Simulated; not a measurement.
C2H5NSSi: molecular dynamics (part 1 of 2)

The run: molecular dynamics of C2H5NSSi, SMILES [SiH3]N=C=CS. Method and program: RKS revPBE-d3bjatm/6-31G*.

The geometry comes from this level: PBE0-D4/def2-TZVP. Figures and captions count atoms from 1; the log counts them from 0 in places.

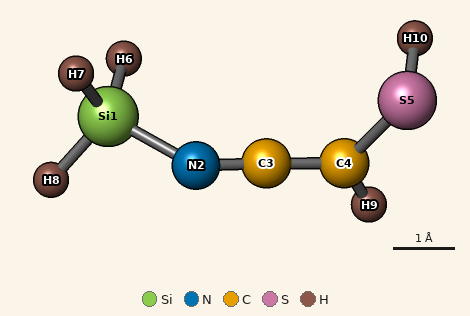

**Figure 1.** The structure as given in the input (ball-and-stick view, seen at a tilt; atoms are numbered from 1 in the order of the input). Bond lengths as drawn: C–C 1.32 Å, C–H 1.08 Å, C–N 1.20 Å, C–S 1.76 Å, H–S 1.35 Å, H–Si 1.48 to 1.49 Å and N–Si 1.74 Å.

The input
```yaml
crystal:
  periodic: [false, false, false]
  atoms:
    - {symbol: Si, position_ang: [0.875728, -0.824031, 1.749990]}
    - {symbol: N, position_ang: [0.501140, -0.907979, 0.052997]}
    - {symbol: C, position_ang: [-0.221710, -0.325108, -0.709717]}
    - {symbol: C, position_ang: [-0.976711, 0.283740, -1.599987]}
    - {symbol: S, position_ang: [-0.291295, 1.626828, -2.499570]}
    - {symbol: H, position_ang: [0.065643, 0.210044, 2.444803]}
    - {symbol: H, position_ang: [2.317652, -0.507737, 1.856962]}
    - {symbol: H, position_ang: [0.595680, -2.162045, 2.318120]}
    - {symbol: H, position_ang: [-1.967584, -0.092646, -1.818774]}
    - {symbol: H, position_ang: [-0.815642, 2.647734, -1.791923]}
basis:
  gaussian: {orbitals: "6-31G*"}
hamiltonian: {xc: {name: revPBE}, dispersion: d3bjatm}
md: {timestep: 1 fs, n_steps: 30, ensemble: nvt_nose_hoover, temperature: 700, initial_velocities: maxwell_boltzmann, seed: 387}
```

Run on 4 threads of Arm Neoverse V1, 23 GiB of memory available, shared host.

Command:
```bash
dft run in.yaml --threads 4 --pin off --events-out ev --progress --plain --max-ram 10444MiB
```

Output
```
Functional definition: revPBE
  name "revPBE"
  cite "Zhang & Yang, Phys. Rev. Lett. 80, 890 (1998) doi:10.1103/PhysRevLett.80.890"
  cite "Perdew, Burke & Ernzerhof, Phys. Rev. Lett. 77, 3865 (1996) doi:10.1103/PhysRevLett.77.3865"
  parameter kappa = 1.245
  parameter beta = 0.06672455060314922
  exchange = pbe_x(kappa = kappa, mu = beta*pi^2/3)
  correlation = pbe_c(beta = beta)
1142 factors; their error is unknown
mean field evaluation 1: about -22345.1104 eV, gradient 5.4e1 eV
mean field evaluation 2: about -22329.5766 eV, gradient 9.2e1 eV
mean field evaluation 4: about -22351.2813 eV, gradient 1.2e1 eV
mean field evaluation 8: about -22351.6586 eV, gradient 8.4e-2 eV
mean field evaluation 16: about -22351.5772 eV, gradient 1.2e-4 eV
mean field -22351.57717515 eV, -821.4053107436 hartree, gradient 1.7e-5 eV, S^2 0.000000; 0 other end points of the search recorded, 0 dependent functions left out
the calculation of the forces begins
reference -22351.57722294 eV, -821.4053124998 hartree; 27, 27 occupied and 66, 66 virtual orbitals, 1142 factors
md step     0: t =     0.00 fs  T =   700.0 K  F+E_penalty+E_count = -22352.14536160 eV  E_kin = 0.723856 eV  conserved = -22351.42150561 eV  (28 SCF iters)
these checks for a lower state are left out or cut short: starts, cluster_reference, orbital_swaps, neighbouring_geometries, increment
1142 factors; their error is unknown
mean field -22351.54057918 eV, -821.4039658665 hartree, gradient 2.5e-5 eV, S^2 0.000000; 0 other end points of the search recorded, 0 dependent functions left out
the calculation of the forces begins
reference -22351.54062706 eV, -821.4039676260 hartree; 27, 27 occupied and 66, 66 virtual orbitals, 1142 factors
md step     1: t =     1.00 fs  T =   666.9 K  F+E_penalty+E_count = -22352.10995881 eV  E_kin = 0.689603 eV  conserved = -22351.42035625 eV  (30 SCF iters, 3 dispersion substeps)
[... from here on the SCF iterations and repeated set-up lines of each step are left out, up to the last step ...]
md step     2: t =     2.00 fs  T =   589.9 K  F+E_penalty+E_count = -22352.02689088 eV  E_kin = 0.610037 eV  conserved = -22351.41686234 eV  (30 SCF iters, 3 dispersion substeps)
md step     3: t =     3.00 fs  T =   515.7 K  F+E_penalty+E_count = -22351.94756628 eV  E_kin = 0.533240 eV  conserved = -22351.41435946 eV  (31 SCF iters, 3 dispersion substeps)
md step     4: t =     4.00 fs  T =   479.7 K  F+E_penalty+E_count = -22351.91039983 eV  E_kin = 0.496063 eV  conserved = -22351.41441871 eV  (30 SCF iters, 3 dispersion substeps)
md step     5: t =     5.00 fs  T =   483.2 K  F+E_penalty+E_count = -22351.91577433 eV  E_kin = 0.499702 eV  conserved = -22351.41623220 eV  (31 SCF iters, 3 dispersion substeps)
md step     6: t =     6.00 fs  T =   501.6 K  F+E_penalty+E_count = -22351.93650432 eV  E_kin = 0.518699 eV  conserved = -22351.41807607 eV  (31 SCF iters, 3 dispersion substeps)
md step     7: t =     7.00 fs  T =   508.1 K  F+E_penalty+E_count = -22351.94378611 eV  E_kin = 0.525378 eV  conserved = -22351.41882243 eV  (31 SCF iters, 3 dispersion substeps)
md step     8: t =     8.00 fs  T =   490.5 K  F+E_penalty+E_count = -22351.92519956 eV  E_kin = 0.507215 eV  conserved = -22351.41856933 eV  (31 SCF iters, 3 dispersion substeps)
md step     9: t =     9.00 fs  T =   452.1 K  F+E_penalty+E_count = -22351.88458989 eV  E_kin = 0.467556 eV  conserved = -22351.41781011 eV  (31 SCF iters, 3 dispersion substeps)
md step    10: t =    10.00 fs  T =   406.9 K  F+E_penalty+E_count = -22351.83588538 eV  E_kin = 0.420802 eV  conserved = -22351.41606431 eV  (33 SCF iters, 3 dispersion substeps)
md step    11: t =    11.00 fs  T =   380.8 K  F+E_penalty+E_count = -22351.80666278 eV  E_kin = 0.393777 eV  conserved = -22351.41408998 eV  (32 SCF iters, 3 dispersion substeps)
md step    12: t =    12.00 fs  T =   397.3 K  F+E_penalty+E_count = -22351.82409929 eV  E_kin = 0.410796 eV  conserved = -22351.41476380 eV  (32 SCF iters, 3 dispersion substeps)
md step    13: t =    13.00 fs  T =   446.6 K  F+E_penalty+E_count = -22351.87773447 eV  E_kin = 0.461800 eV  conserved = -22351.41771079 eV  (32 SCF iters, 3 dispersion substeps)
md step    14: t =    14.00 fs  T =   490.3 K  F+E_penalty+E_count = -22351.92454720 eV  E_kin = 0.506972 eV  conserved = -22351.41973817 eV  (33 SCF iters, 3 dispersion substeps)
md step    15: t =    15.00 fs  T =   498.5 K  F+E_penalty+E_count = -22351.93254033 eV  E_kin = 0.515457 eV  conserved = -22351.41968605 eV  (33 SCF iters, 3 dispersion substeps)
md step    16: t =    16.00 fs  T =   469.5 K  F+E_penalty+E_count = -22351.90065004 eV  E_kin = 0.485538 eV  conserved = -22351.41817419 eV  (33 SCF iters, 3 dispersion substeps)
md step    17: t =    17.00 fs  T =   424.8 K  F+E_penalty+E_count = -22351.85172668 eV  E_kin = 0.439246 eV  conserved = -22351.41600004 eV  (30 SCF iters, 3 dispersion substeps)
md step    18: t =    18.00 fs  T =   395.6 K  F+E_penalty+E_count = -22351.81945709 eV  E_kin = 0.409133 eV  conserved = -22351.41429533 eV  (33 SCF iters, 3 dispersion substeps)
md step    19: t =    19.00 fs  T =   405.5 K  F+E_penalty+E_count = -22351.82949900 eV  E_kin = 0.419301 eV  conserved = -22351.41464830 eV  (33 SCF iters, 3 dispersion substeps)
md step    20: t =    20.00 fs  T =   448.1 K  F+E_penalty+E_count = -22351.87583556 eV  E_kin = 0.463400 eV  conserved = -22351.41743297 eV  (32 SCF iters, 3 dispersion substeps)
md step    21: t =    21.00 fs  T =   485.0 K  F+E_penalty+E_count = -22351.91653133 eV  E_kin = 0.501574 eV  conserved = -22351.42059018 eV  (32 SCF iters, 3 dispersion substeps)
md step    22: t =    22.00 fs  T =   473.7 K  F+E_penalty+E_count = -22351.90492695 eV  E_kin = 0.489874 eV  conserved = -22351.42136972 eV  (33 SCF iters, 3 dispersion substeps)
md step    23: t =    23.00 fs  T =   406.4 K  F+E_penalty+E_count = -22351.83173404 eV  E_kin = 0.420216 eV  conserved = -22351.41849386 eV  (33 SCF iters, 3 dispersion substeps)
md step    24: t =    24.00 fs  T =   324.7 K  F+E_penalty+E_count = -22351.74236238 eV  E_kin = 0.335744 eV  conserved = -22351.41417516 eV  (33 SCF iters, 3 dispersion substeps)
md step    25: t =    25.00 fs  T =   285.6 K  F+E_penalty+E_count = -22351.70057513 eV  E_kin = 0.295330 eV  conserved = -22351.41332145 eV  (32 SCF iters, 3 dispersion substeps)
md step    26: t =    26.00 fs  T =   301.6 K  F+E_penalty+E_count = -22351.71959573 eV  E_kin = 0.311850 eV  conserved = -22351.41635890 eV  (33 SCF iters, 3 dispersion substeps)
md step    27: t =    27.00 fs  T =   334.9 K  F+E_penalty+E_count = -22351.75582863 eV  E_kin = 0.346277 eV  conserved = -22351.41878567 eV  (33 SCF iters, 3 dispersion substeps)
md step    28: t =    28.00 fs  T =   350.3 K  F+E_penalty+E_count = -22351.77079786 eV  E_kin = 0.362209 eV  conserved = -22351.41852984 eV  (33 SCF iters, 3 dispersion substeps)
md step    29: t =    29.00 fs  T =   346.2 K  F+E_penalty+E_count = -22351.76454746 eV  E_kin = 0.358033 eV  conserved = -22351.41721321 eV  (32 SCF iters, 3 dispersion substeps)
these checks for a lower state are left out or cut short: starts, cluster_reference, orbital_swaps, neighbouring_geometries, increment
1142 factors; their error is unknown
mean field -22351.17968542 eV, -821.3907032655 hartree, gradient 1.2e-5 eV, S^2 0.000000; 0 other end points of the search recorded, 0 dependent functions left out
the calculation of the forces begins
reference -22351.17973229 eV, -821.3907049878 hartree; 27, 27 occupied and 66, 66 virtual orbitals, 1142 factors
1142 factors; their error is unknown
mean field evaluation 256: about -22351.2220 eV, gradient 4.0e0 eV
mean field -22351.17968542 eV, -821.3907032655 hartree, gradient 3.0e-5 eV, S^2 0.000000; 1 other end points of the search recorded, 0 dependent functions left out
the calculation of the forces begins
reference -22351.17973229 eV, -821.3907049878 hartree; 27, 27 occupied and 66, 66 virtual orbitals, 1142 factors
md step    30: t =    30.00 fs  T =   338.2 K  F+E_penalty+E_count = -22351.75498901 eV  E_kin = 0.349680 eV  conserved = -22351.41678869 eV  (30 SCF iters, 3 dispersion substeps)
```

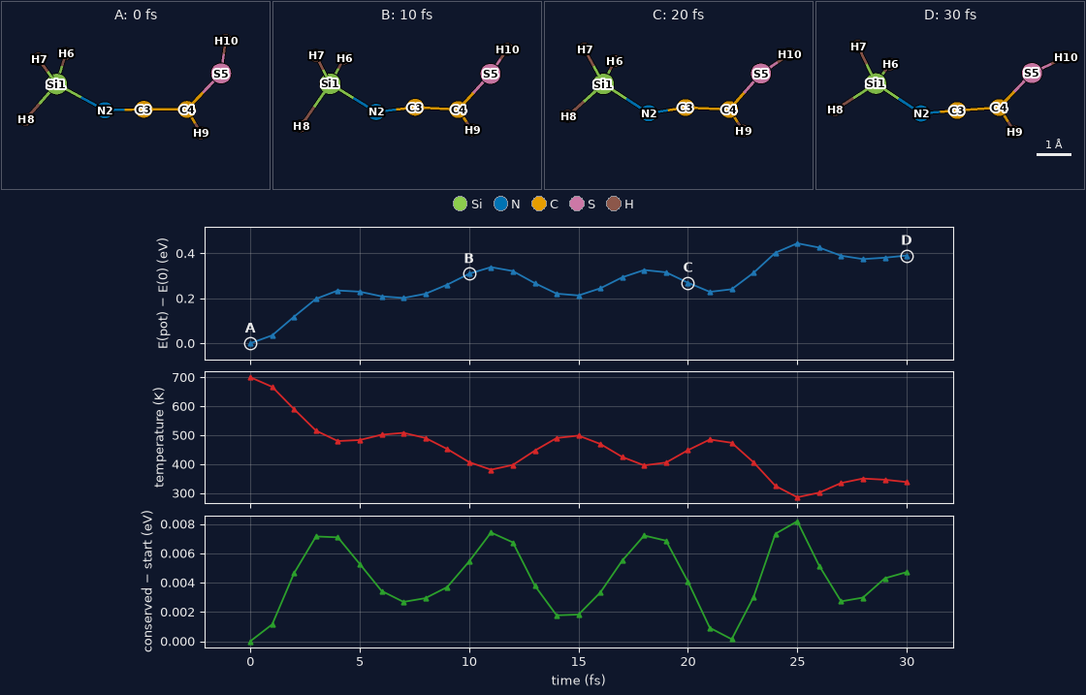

**Figure 2.** Frames of the molecular dynamics (ball-and-stick, seen at a tilt) above the curves, on which the letters mark them. The trajectory kept here has 31 frames over 30 fs. The temperature starts at 700 K, ranges from 286 to 700 K and averages 393 K over the second half. The potential energy ends 0.390 eV above its first value. The conserved quantity stays within 0.0082 eV. After an unweighted best fit of the last frame on the first, the root-mean-square displacement is 0.33 Å, and H10 has moved furthest (0.63 Å).

```
Total energy: -22351.75503587 eV, -821.4118470046 hartree
Atom 0 at     0.819952    -0.752790     1.655349 Å, force     0.198837     0.194323     0.329316 eV/Å
Atom 1 at     0.642554    -1.008360    -0.138245 Å, force    -0.158795    -0.095668     1.144131 eV/Å
Atom 2 at    -0.286374    -0.357753    -0.641953 Å, force     0.584040    -0.337118    -0.158753 eV/Å
Atom 3 at    -1.101489     0.347870    -1.400313 Å, force     0.972258     0.958458    -0.588067 eV/Å
Atom 4 at    -0.207486     1.581365    -2.417487 Å, force    -1.597616     0.729069    -0.053112 eV/Å
Atom 5 at    -0.261394     0.100318     2.217499 Å, force    -0.277516     0.137385    -0.125042 eV/Å
Atom 6 at     2.101377    -0.105809     2.034296 Å, force     0.318729     0.208757    -0.355961 eV/Å
Atom 7 at     0.850176    -1.983943     2.481388 Å, force    -0.163712    -0.537186    -0.258872 eV/Å
Atom 8 at    -2.066499    -0.006571    -1.674491 Å, force    -0.963920    -0.217397    -0.305288 eV/Å
Atom 9 at    -1.247173     2.572121    -2.552533 Å, force     1.087695    -1.040623     0.371647 eV/Å
Dipole moment:    -0.312757     0.051923     0.172671 e Å
```

Trajectory as extended XYZ (Å, eV, eV/Å), 31 frames, from step=0 to step=30
```
10
Properties=species:S:1:pos:R:3:forces:R:3 step=0 time_fs=0.0 energy=-22352.14536 temperature=700.0
Si    0.8757   -0.8240    1.7500    0.0550   0.0255   0.2963
N     0.5011   -0.9080    0.0530    1.2334  -1.1291   0.8000
C    -0.2217   -0.3251   -0.7097   -0.7057   0.5096  -0.6064
C    -0.9767    0.2837   -1.6000   -0.5073   0.1390  -0.3550
S    -0.2913    1.6268   -2.4996    0.3992   0.1429  -0.6040
H     0.0656    0.2100    2.4448   -0.1385   0.1962   0.1825
H     2.3177   -0.5077    1.8570    0.2677   0.0528   0.0464
H     0.5957   -2.1620    2.3181   -0.0386  -0.2426   0.1298
H    -1.9676   -0.0926   -1.8188   -0.3838  -0.1175  -0.1255
H    -0.8156    2.6477   -1.7919   -0.1815   0.4232   0.2361
10
Properties=species:S:1:pos:R:3:forces:R:3 step=1 time_fs=1.0 energy=-22352.10996 temperature=666.9
Si    0.8726   -0.8215    1.7465    0.4344   0.5108  -0.0605
N     0.5024   -0.9105    0.0441    1.7057  -1.4612   1.3374
C    -0.2193   -0.3201   -0.7017   -1.2238   0.8336  -1.1718
C    -0.9749    0.2853   -1.5951   -1.0618  -0.0388  -0.4424
S    -0.2881    1.6210   -2.4947    0.0549   0.8446  -0.1913
H     0.0432    0.2098    2.4209   -0.1152   0.1897   0.2282
H     2.3302   -0.4876    1.8362   -0.0568  -0.0207   0.0905
H     0.5952   -2.1485    2.2717   -0.1041  -0.6925   0.4024
H    -1.9898   -0.0809   -1.8080    0.1822   0.0363   0.0189
H    -0.8650    2.6720   -1.7996    0.1846  -0.2019  -0.2115
10
Properties=species:S:1:pos:R:3:forces:R:3 step=2 time_fs=2.0 energy=-22352.02689 temperature=589.9
Si    0.8697   -0.8187    1.7429    0.7279   0.9236  -0.3120
N     0.5047   -0.9141    0.0362    1.9822  -1.6416   1.6286
C    -0.2179   -0.3144   -0.6945   -1.5247   0.9893  -1.4834
C    -0.9739    0.2868   -1.5906   -1.5214  -0.1450  -0.5161
S    -0.2849    1.6155   -2.4899   -0.2495   1.3965   0.0821
H     0.0196    0.2114    2.3992   -0.0605   0.1416   0.2468
H     2.3423   -0.4677    1.8163   -0.3483  -0.0935   0.1404
H     0.5937   -2.1416    2.2291   -0.1467  -1.0287   0.6126
H    -2.0103   -0.0688   -1.7971    0.6349   0.1401   0.1235
H    -0.9125    2.6943   -1.8092    0.5060  -0.6822  -0.5225
10
Properties=species:S:1:pos:R:3:forces:R:3 step=3 time_fs=3.0 energy=-22351.94757 temperature=515.7
Si    0.8670   -0.8157    1.7393    0.8764   1.1211  -0.4247
N     0.5085   -0.9187    0.0294    2.0012  -1.6160   1.6206
C    -0.2177   -0.3079   -0.6886   -1.5402   0.9176  -1.4844
C    -0.9741    0.2882   -1.5865   -1.7873  -0.1568  -0.5531
S    -0.2818    1.6104   -2.4851   -0.4673   1.7696   0.2018
H    -0.0046    0.2143    2.3798    0.0193   0.0615   0.2443
H     2.3510   -0.4487    1.7977   -0.5652  -0.1541   0.1948
H     0.5907   -2.1446    2.1924   -0.1423  -1.1263   0.7226
H    -2.0247   -0.0553   -1.7850    0.8644   0.1685   0.1676
H    -0.9552    2.7101   -1.8239    0.7410  -0.9851  -0.6894
10
Properties=species:S:1:pos:R:3:forces:R:3 step=4 time_fs=4.0 energy=-22351.91040 temperature=479.7
Si    0.8646   -0.8122    1.7355    0.8632   1.0357  -0.4063
N     0.5136   -0.9245    0.0237    1.7612  -1.3786   1.3317
C    -0.2188   -0.3007   -0.6839   -1.2735   0.6155  -1.1967
C    -0.9757    0.2895   -1.5828   -1.8195  -0.0828  -0.5399
S    -0.2788    1.6058   -2.4802   -0.5869   1.9868   0.1908
H    -0.0286    0.2178    2.3628    0.1121  -0.0342   0.2296
H     2.3543   -0.4311    1.7811   -0.6868  -0.1947   0.2506
H     0.5865   -2.1583    2.1626   -0.0828  -0.9384   0.7300
H    -2.0308   -0.0402   -1.7713    0.8312   0.1210   0.1492
H    -0.9908    2.7165   -1.8451    0.8818  -1.1301  -0.7391
10
Properties=species:S:1:pos:R:3:forces:R:3 step=5 time_fs=5.0 energy=-22351.91577 temperature=483.2
Si    0.8624   -0.8084    1.7316    0.7102   0.7121  -0.3010
N     0.5200   -0.9313    0.0189    1.3209  -0.9750   0.8428
C    -0.2209   -0.2930   -0.6801   -0.7973   0.1372  -0.7112
C    -0.9789    0.2907   -1.5796   -1.6047   0.0558  -0.4682
S    -0.2760    1.6019   -2.4752   -0.6058   2.0672   0.0751
H    -0.0515    0.2210    2.3479    0.2038  -0.1280   0.2110
H     2.3510   -0.4154    1.7668   -0.7060  -0.2106   0.3048
H     0.5814   -2.1811    2.1398    0.0164  -0.5302   0.6670
H    -2.0289   -0.0240   -1.7562    0.5355   0.0077   0.0767
H    -1.0180    2.7120   -1.8735    0.9269  -1.1363  -0.6969
10
Properties=species:S:1:pos:R:3:forces:R:3 step=6 time_fs=6.0 energy=-22351.93650 temperature=501.6
Si    0.8606   -0.8044    1.7276    0.4584   0.2632  -0.1628
N     0.5272   -0.9387    0.0147    0.7733  -0.4817   0.2648
C    -0.2236   -0.2851   -0.6769   -0.2257  -0.4266  -0.1532
C    -0.9833    0.2919   -1.5767   -1.1673   0.2287  -0.3381
S    -0.2734    1.5985   -2.4703   -0.5152   2.0051  -0.1275
H    -0.0725    0.2229    2.3351    0.2816  -0.2053   0.1945
H     2.3409   -0.4018    1.7554   -0.6231  -0.1992   0.3543
H     0.5765   -2.2089    2.1234    0.1278  -0.0317   0.5757
H    -2.0220   -0.0077   -1.7403    0.0254  -0.1510  -0.0320
H    -1.0363    2.6967   -1.9085    0.8648  -1.0014  -0.5757
10
Properties=species:S:1:pos:R:3:forces:R:3 step=7 time_fs=7.0 energy=-22351.94379 temperature=508.1
Si    0.8589   -0.8002    1.7235    0.1484  -0.2034  -0.0320
N     0.5350   -0.9464    0.0107    0.2142   0.0205  -0.2970
C    -0.2265   -0.2777   -0.6738    0.3240  -0.9806   0.3583
C    -0.9886    0.2934   -1.5741   -0.6175   0.3883  -0.1664
S    -0.2709    1.5958   -2.4653   -0.2947   1.7706  -0.4054
H    -0.0907    0.2229    2.3242    0.3356  -0.2560   0.1838
H     2.3249   -0.3900    1.7474   -0.4451  -0.1600   0.3967
H     0.5728   -2.2370    2.1125    0.2265   0.4372   0.4869
H    -2.0148    0.0072   -1.7248   -0.5616  -0.3149  -0.1456
H    -1.0463    2.6718   -1.9490    0.6702  -0.7018  -0.3792
10
Properties=species:S:1:pos:R:3:forces:R:3 step=8 time_fs=8.0 energy=-22351.92520 temperature=490.5
Si    0.8572   -0.7962    1.7194   -0.1846  -0.6226   0.0705
N     0.5430   -0.9541    0.0064   -0.2815   0.4677  -0.7654
C    -0.2291   -0.2710   -0.6704    0.7600  -1.4479   0.7370
C    -0.9945    0.2951   -1.5717   -0.1691   0.4706   0.0150
S    -0.2686    1.5935   -2.4605    0.0775   1.3332  -0.7426
H    -0.1058    0.2204    2.3150    0.3592  -0.2749   0.1801
H     2.3047   -0.3798    1.7432   -0.1881  -0.0950   0.4301
H     0.5713   -2.2609    2.1062    0.2992   0.8052   0.4148
H    -2.0129    0.0190   -1.7106   -0.9883  -0.4232  -0.2243
H    -1.0499    2.6401   -1.9931    0.3155  -0.2130  -0.1152
```

Timing: the run behind this (10 atoms in its input) took 30 s of wall time on 4 threads of Arm Neoverse V1. The machine was shared, and the program was a development build.
